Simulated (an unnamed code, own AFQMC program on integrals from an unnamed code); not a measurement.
# CH₂Ge (triplet): quantum Monte Carlo beside coupled cluster, cc-pVTZ, part 2 of 2

unnamed code, Gaussian basis, and an in-house AFQMC program on its integrals; all values are calculated; cc-pVTZ, frozen cores. Earlier steps stand in the parts before.

## Step 12: CCSDT(Q) on UHF

Input file in.yaml:

```yaml
crystal:
  periodic: [false, false, false]
  atoms:
    - {symbol: Ge, position_ang: [0.000000, -0.042396, 0.251137]}
    - {symbol: C, position_ang: [0.000000, 0.196479, -1.432580]}
    - {symbol: H, position_ang: [0.000000, 0.984283, 1.379496]}
    - {symbol: H, position_ang: [0.000000, -0.270164, -2.407607]}
basis:
  gaussian: {orbitals: cc-pVTZ}
magnetization: {spin_polarized: true, initial_magnetization: 2}
correlation: {method: ccsdt_q, electrons: outside_noble_gas}
```

Launch:

```
$ dft run in.yaml --threads 1 --pin off --events-out ev --progress --plain --max-ram 16896MiB --backend cuda --devices 0, --max-vram 18GiB
```

Output, cut to the lines that bear on the results:

```text
Functional definition: HF
  name "HF"
  cite "Fock, Z. Phys. 61, 126 (1930) doi:10.1007/BF01340294"
  parent pbe
[...]
1197 factors; integrals over basis functions are off by at most 1.8e-7 eV
[...]
mean field -57532.56495048 eV, -2114.2827649570 hartree, gradient 2.9e-6 eV, S^2 2.331380; 20 other end points of the search recorded, 0 dependent functions left out
determinant -57532.56495048 eV, -2114.2827649570 hartree, with singles and doubles -57539.18050609 eV, -2114.5258821416 hartree
determinant -57532.40421486 eV, -2114.2768580318 hartree, with singles and doubles -57539.21620038 eV, -2114.5271938824 hartree
determinant -57532.33444552 eV, -2114.2742940558 hartree, with singles and doubles -57539.10684166 eV, -2114.5231750235 hartree
determinant -57532.22449351 eV, -2114.2702533940 hartree, with singles and doubles -57539.12641740 eV, -2114.5238944188 hartree
[...]
determinant -57532.22449351 eV, -2114.2702533940 hartree, with singles and doubles -57539.04687293 eV, -2114.5209712133 hartree
determinant -57532.22364731 eV, -2114.2702222969 hartree, with singles and doubles -57539.07118936 eV, -2114.5218648257 hartree
determinant -57532.22163978 eV, -2114.2701485213 hartree, with singles and doubles -57539.05535050 eV, -2114.5212827585 hartree
15 core orbitals not correlated: weight in the atoms' cores, before any rotation towards them, 0.998 or more for the frozen orbitals, at most 0.002 for the correlated occupied ones
reference -57532.40421486 eV, -2114.2768580318 hartree; 6, 4 occupied and 80, 82 virtual orbitals, 1197 factors
second order -5.72325644 eV of doubles, -0.00000000 eV of singles
cycle   1  -6.31292853 eV  change   -5.9e-1 eV  update   9.3e-2
[...]
cycle  22  -7.06669017 eV  change    2.9e-7 eV  update   3.0e-7
perturbative correction -0.02079131 eV, -0.0007640665 hartree
Total energy: -57539.49169633 eV, -2114.5373181719 hartree
```

Run time: 23 s. Hardware: 1 × NVIDIA H100 80GB HBM3 with 1 thread of AMD EPYC 7R13 (Zen 3), shared host; peak host memory 1.7 GiB.

From the report: ⟨S²⟩ of the determinant 2.052 (pure triplet: 2.00); correlation -7.0875 eV; T1 0.050; largest double amplitude 0.12.

## Step 13: CCSD(T) on UHF

in.yaml: that of step 12 with these lines changed.

```diff
@@ -8,4 +8,4 @@
 basis:
-  gaussian: {orbitals: cc-pVTZ}
+  gaussian: {orbitals: def2-TZVPP}
 magnetization: {spin_polarized: true, initial_magnetization: 2}
-correlation: {method: ccsdt_q, electrons: outside_noble_gas}
+correlation: {method: ccsd_t, electrons: outside_noble_gas}
```

Launched as before.

Output, cut to the lines that bear on the results:

```text
Functional definition: HF
  name "HF"
  cite "Fock, Z. Phys. 61, 126 (1930) doi:10.1007/BF01340294"
  parent pbe
[...]
666 factors; integrals over basis functions are off by at most 1.3e-3 eV
[...]
mean field -57531.52394929 eV, -2114.2445088687 hartree, gradient 2.9e-6 eV, S^2 2.331835; 19 other end points of the search recorded, 0 dependent functions left out
determinant -57531.52394929 eV, -2114.2445088687 hartree, with singles and doubles -57538.12855648 eV, -2114.4872237064 hartree
determinant -57531.35970451 eV, -2114.2384729847 hartree, with singles and doubles -57538.16198401 eV, -2114.4884521454 hartree
determinant -57531.29850763 eV, -2114.2362240405 hartree, with singles and doubles -57538.06322446 eV, -2114.4848227990 hartree
determinant -57531.19061149 eV, -2114.2322589308 hartree, with singles and doubles -57538.08476319 eV, -2114.4856143325 hartree
[...]
determinant -57531.29850763 eV, -2114.2362240405 hartree, with singles and doubles -57537.99433545 eV, -2114.4822911743 hartree
determinant -57531.19061149 eV, -2114.2322589308 hartree, with singles and doubles -57538.00132064 eV, -2114.4825478756 hartree
determinant -57531.19035325 eV, -2114.2322494405 hartree, with singles and doubles -57538.01604995 eV, -2114.4830891675 hartree
determinant -57531.18932361 eV, -2114.2322116019 hartree, with singles and doubles -57538.00779981 eV, -2114.4827859807 hartree
15 core orbitals not correlated: weight in the atoms' cores, before any rotation towards them, 0.998 or more for the frozen orbitals, at most 0.002 for the correlated occupied ones
reference -57531.35970451 eV, -2114.2384729847 hartree; 6, 4 occupied and 86, 88 virtual orbitals, 666 factors
second order -5.71285952 eV of doubles, -0.00000000 eV of singles
cycle   1  -6.71194164 eV  change   -2.2e-7 eV  update   2.5e-6
perturbative correction -0.29099894 eV, -0.0106940138 hartree
Total energy: -57538.36264509 eV, -2114.4958263042 hartree
```

Wall time 9.5 s (1 × NVIDIA H100 80GB HBM3 with 1 thread of AMD EPYC 7R13 (Zen 3), shared host); peak host memory 1.7 GiB.

From the report: ⟨S²⟩ of the determinant 2.053 (pure triplet: 2.00); correlation -7.0029 eV; T1 0.044; largest double amplitude 0.09.

## Step 14: CCSD(T) on UHF

in.yaml: that of step 13 with these lines changed.

```diff
@@ -8,3 +8,3 @@
 basis:
-  gaussian: {orbitals: def2-TZVPP}
+  gaussian: {orbitals: "def2-QZVPP.json"}
 magnetization: {spin_polarized: true, initial_magnetization: 2}
```

Same command.

Output, cut to the lines that bear on the results:

```text
Functional definition: HF
  name "HF"
  cite "Fock, Z. Phys. 61, 126 (1930) doi:10.1007/BF01340294"
  parent pbe
[...]
1305 factors; integrals over basis functions are off by at most 1.0e-3 eV
[...]
mean field -57532.73849946 eV, -2114.2891427644 hartree, gradient 1.9e-6 eV, S^2 2.329977; 18 other end points of the search recorded, 0 dependent functions left out
determinant -57532.73849946 eV, -2114.2891427644 hartree, with singles and doubles -57539.74699175 eV, -2114.5467001057 hartree
determinant -57532.58386817 eV, -2114.2834601693 hartree, with singles and doubles -57539.79394946 eV, -2114.5484257695 hartree
determinant -57532.50744098 eV, -2114.2806515217 hartree, with singles and doubles -57539.67976971 eV, -2114.5442297411 hartree
determinant -57532.39984872 eV, -2114.2766975792 hartree, with singles and doubles -57539.70915591 eV, -2114.5453096642 hartree
[...]
determinant -57532.50744098 eV, -2114.2806515217 hartree, with singles and doubles -57539.52631986 eV, -2114.5385905632 hartree
determinant -57532.39984872 eV, -2114.2766975792 hartree, with singles and doubles -57539.53351978 eV, -2114.5388551555 hartree
determinant -57532.39959537 eV, -2114.2766882687 hartree, with singles and doubles -57539.55016621 eV, -2114.5394669003 hartree
determinant -57532.39838999 eV, -2114.2766439717 hartree, with singles and doubles -57539.54057786 eV, -2114.5391145351 hartree
15 core orbitals not correlated: weight in the atoms' cores, before any rotation towards them, 0.998 or more for the frozen orbitals, at most 0.002 for the correlated occupied ones
reference -57532.58386817 eV, -2114.2834601693 hartree; 6, 4 occupied and 185, 187 virtual orbitals, 1305 factors
second order -6.11418393 eV of doubles, -0.00000000 eV of singles
cycle   1  -7.03287332 eV  change   -9.9e-7 eV  update   3.8e-6
perturbative correction -0.32244489 eV, -0.0118496312 hartree
Total energy: -57539.93918639 eV, -2114.5537631281 hartree
```

Run time: 23 s. Hardware: 1 × NVIDIA H100 80GB HBM3 with 1 thread of AMD EPYC 7R13 (Zen 3), shared host; peak host memory 1.7 GiB.

From the report: ⟨S²⟩ of the determinant 2.054 (pure triplet: 2.00); correlation -7.3553 eV; T1 0.045; largest double amplitude 0.08.

## Step 15: Phaseless AFQMC, CISD trial on UHF

It reads the integrals that the CCSD(T) run on this determinant wrote.

Launch:

```
$ afqmc ham --method phaseless --trial cisd --walkers 600 --populations 10 --least-time 60 --time-step 0.005 --steps-per-block 50 --equilibration-blocks 28 --max-blocks 4000 --target-error 0.00019 --factor-cut 1e-05 --start spin_pure --seed 1274 --release-times 0.24,0.51,0.99,1.62,2.4 --release-step 0.03 --release-every 3 --taylor-order 6
```

Output:

```text
orbitals 86  electrons 6 4  factors 567 of 611
reference energy -2114.27685589 Eh
CCSD correlation -0.24706640 Eh in 13 cycles, weight of the determinant in the CISD state 0.8394
energy of the start -2114.521990 Eh
 block  time / (1/Eh)  mean weight  energy / Eh
     1     0.250  0.9999  -2114.520753
     2     0.500  0.9991  -2114.523869
     3     0.750  1.0000  -2114.527035
     4     1.000  0.9997  -2114.528490
     5     1.250  0.9991  -2114.530396
     6     1.500  1.0002  -2114.531316
     7     1.750  0.9997  -2114.531199
     8     2.000  1.0005  -2114.531471
     9     2.250  1.0001  -2114.534269
    10     2.500  1.0002  -2114.535165
    12     3.000  0.9996  -2114.534825
    23     5.750  0.9999  -2114.533445
    34     8.500  1.0008  -2114.538549
    45    11.250  0.9999  -2114.535375
    56    14.000  0.9999  -2114.533788
    67    16.750  1.0003  -2114.534451
    78    19.500  1.0015  -2114.538524
    89    22.250  0.9993  -2114.534095
   100    25.000  0.9993  -2114.536475
   111    27.750  1.0006  -2114.538524
   122    30.500  0.9998  -2114.537537
   133    33.250  1.0003  -2114.535125
   144    36.000  1.0000  -2114.534179
   155    38.750  0.9999  -2114.534940
   166    41.500  0.9993  -2114.532730
   177    44.250  1.0002  -2114.535256
   188    47.000  1.0002  -2114.534825
   199    49.750  1.0000  -2114.535057
   210    52.500  1.0011  -2114.539412
   221    55.250  0.9995  -2114.535801
   232    58.000  1.0000  -2114.537480
   243    60.750  1.0001  -2114.536108
   254    63.500  1.0002  -2114.536292
   265    66.250  0.9998  -2114.533743
   276    69.000  1.0005  -2114.535292
   287    71.750  1.0010  -2114.535704
   298    74.500  1.0005  -2114.536433
   309    77.250  0.9998  -2114.532713
   320    80.000  1.0004  -2114.536735
   331    82.750  0.9988  -2114.535928
   342    85.500  0.9994  -2114.534343
   353    88.250  0.9997  -2114.535569
   364    91.000  1.0002  -2114.535455
   375    93.750  1.0001  -2114.533382
   386    96.500  1.0003  -2114.537988
   397    99.250  0.9995  -2114.536848
   408   102.000  0.9998  -2114.533155
   419   104.750  0.9999  -2114.534450
   430   107.500  0.9995  -2114.536535
   441   110.250  1.0001  -2114.535679
   452   113.000  1.0011  -2114.534534
   463   115.750  1.0002  -2114.534838
   474   118.500  1.0002  -2114.537865
error from the spread of 10 populations
released: time / (1/Eh)  energy / Eh  error  mean overlap
  0.24  -2114.536223  0.000156  0.9983
  0.51  -2114.536483  0.000128  0.9946
  0.99  -2114.536916  0.000157  0.9887
  1.62  -2114.537105  0.000158  0.9824
  2.40  -2114.537016  0.000204  0.9817
energy -2114.535847 +/- 0.000188 Eh
```

Energy -57539.4517 ± 0.0051 eV. Caveats: constraint bias not in the error.

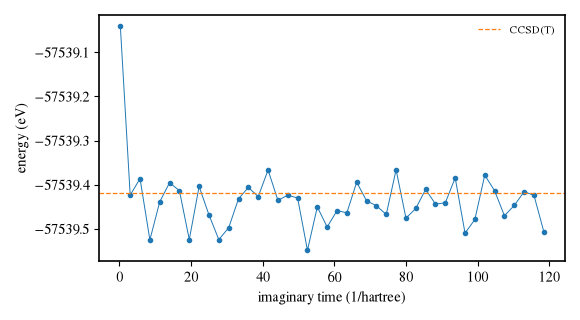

Block energies along the walk.

## Step 16: AFQMC on the ladder

On the ROHF determinant, counted from CCSDT(Q) (a yardstick, not exact):

| level | energy (eV) | from CCSDT(Q) (kcal/mol) | statistical error (kcal/mol) |
| --- | --- | --- | --- |
| HF | -57532.0756 | +171.21 |  |
| MP2 | -57538.3293 | +26.99 |  |
| CCSD | -57539.1057 | +9.09 |  |
| CCSD(T) | -57539.4396 | +1.39 |  |
| CCSDT(Q) | -57539.4999 | 0.00 |  |
| Phaseless AFQMC, CISD trial, step 0.005, 600 walkers | -57539.4446 | +1.27 | 0.12 |

On the UHF determinant, counted from CCSDT(Q) (a yardstick, not exact):

```csv
level,energy (eV),from CCSDT(Q) (kcal/mol),statistical error (kcal/mol)
HF,-57532.4042,+163.44,
MP2,-57538.1274,+31.46,
CCSD,-57539.1272,+8.41,
CCSD(T),-57539.4198,+1.66,
CCSDT(Q),-57539.4917,0.00,
"Phaseless AFQMC, CISD trial, step 0.005, 600 walkers",-57539.4517,+0.92,0.12
```

The functionals' totals stand on their own zeros and serve differences with other points: PBE -57573.599 eV; r2SCAN -57582.823 eV; PBE0 -57575.152 eV; B3LYP -57585.060 eV; wB97M-V -57579.879 eV; B2PLYP -57571.351 eV.

## Step 17: Summary of results

What follows sums up all 2 parts.

```
                                         quantity                  value
                    CCSD(T) on ROHF from CCSDT(Q)         +1.39 kcal/mol
Phaseless AFQMC, CISD trial on ROHF from CCSDT(Q)  +1.27 ± 0.12 kcal/mol
                     CCSD(T) on UHF from CCSDT(Q)         +1.66 kcal/mol
 Phaseless AFQMC, CISD trial on UHF from CCSDT(Q)  +0.92 ± 0.12 kcal/mol
```

On ROHF the phaseless walk with the CISD trial lies +1.27 kcal/mol from CCSDT(Q), 10 times its error bar. On UHF the phaseless walk with the CISD trial lies +0.92 kcal/mol from CCSDT(Q), 8 times its error bar. Error bars are statistical and leave out the constraint, the time step and what remains of the start.
